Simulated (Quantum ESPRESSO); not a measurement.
# Vibrational modes of BaLiF₃

BaLiF₃, cubic, space group Pm3̄m (No. 221); a = 3.901 Å. The arrows show how the atoms move in three of the vibrations at the zone centre; half a period later all arrows turn round. Modes computed with LDA in Quantum ESPRESSO (a plane-wave cutoff of 748 eV and 8 × 8 × 8 k-points), at the computed lattice constants.

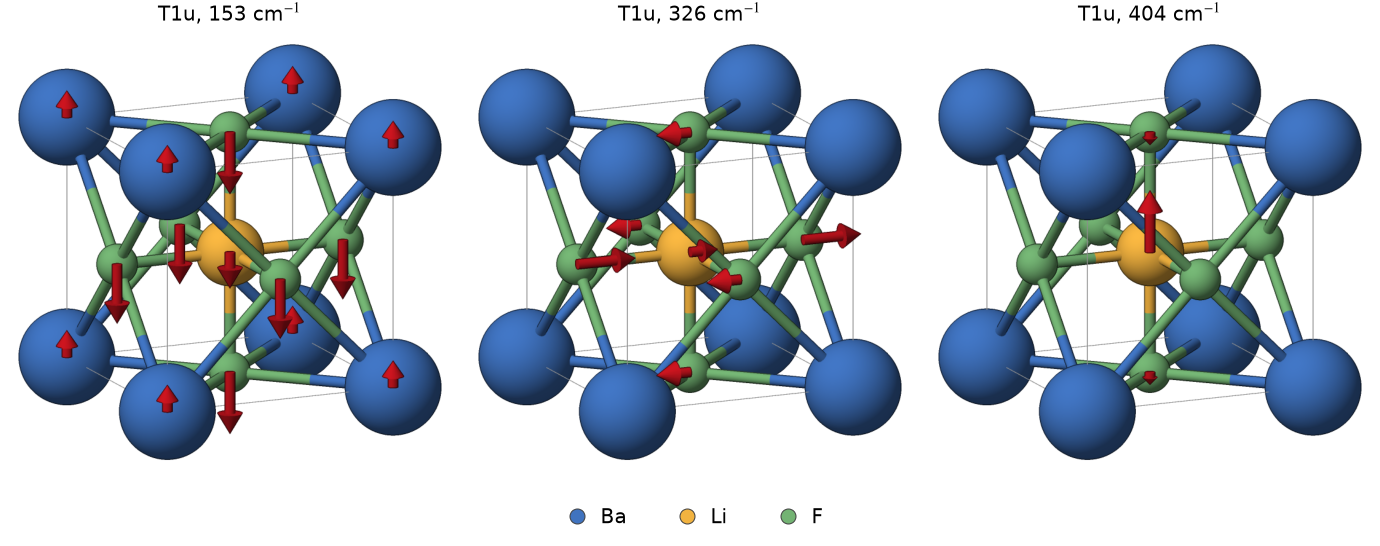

The T1u mode at 153 cm⁻¹ is threefold, so the motion can also point elsewhere; in it F has 66 % of the kinetic energy. It absorbs infrared light. The T1u mode at 326 cm⁻¹ is threefold, so the motion can also point elsewhere; in it only Li and F atoms move. The T1u mode at 404 cm⁻¹ is threefold, so the motion can also point elsewhere; in it only Li and F atoms move. It absorbs infrared light. The electric field that a polar vibration sets up near the zone centre splits off a longitudinal mode at a higher frequency, which isn't drawn here.

The structure is taken as given: this run doesn't tell whether it is the form that the compound takes at room conditions.

Measured cost of this study's runs, whether or not they are used above (LDA, BaLiF3, 5 atoms, k-mesh 8×8×8, cutoff 55 Ry), on shared hosts:

| program | run | hardware | wall time |
| --- | --- | --- | --- |
| Quantum ESPRESSO's pw.x | SCF | 4 MPI ranks of Arm Neoverse V2 | 14 s |
| Quantum ESPRESSO's ph.x | phonons by linear response | 4 MPI ranks of Arm Neoverse V2 | 6.5 min |
| Quantum ESPRESSO's dynmat.x | zone-centre modes, IR and Raman | 1 thread of Arm Neoverse V2 | 0.45 s |

Each time is that of one step. Some steps read the files of earlier runs, which need not all be listed here.

[This study's Quantum ESPRESSO runs used version 7.5.]
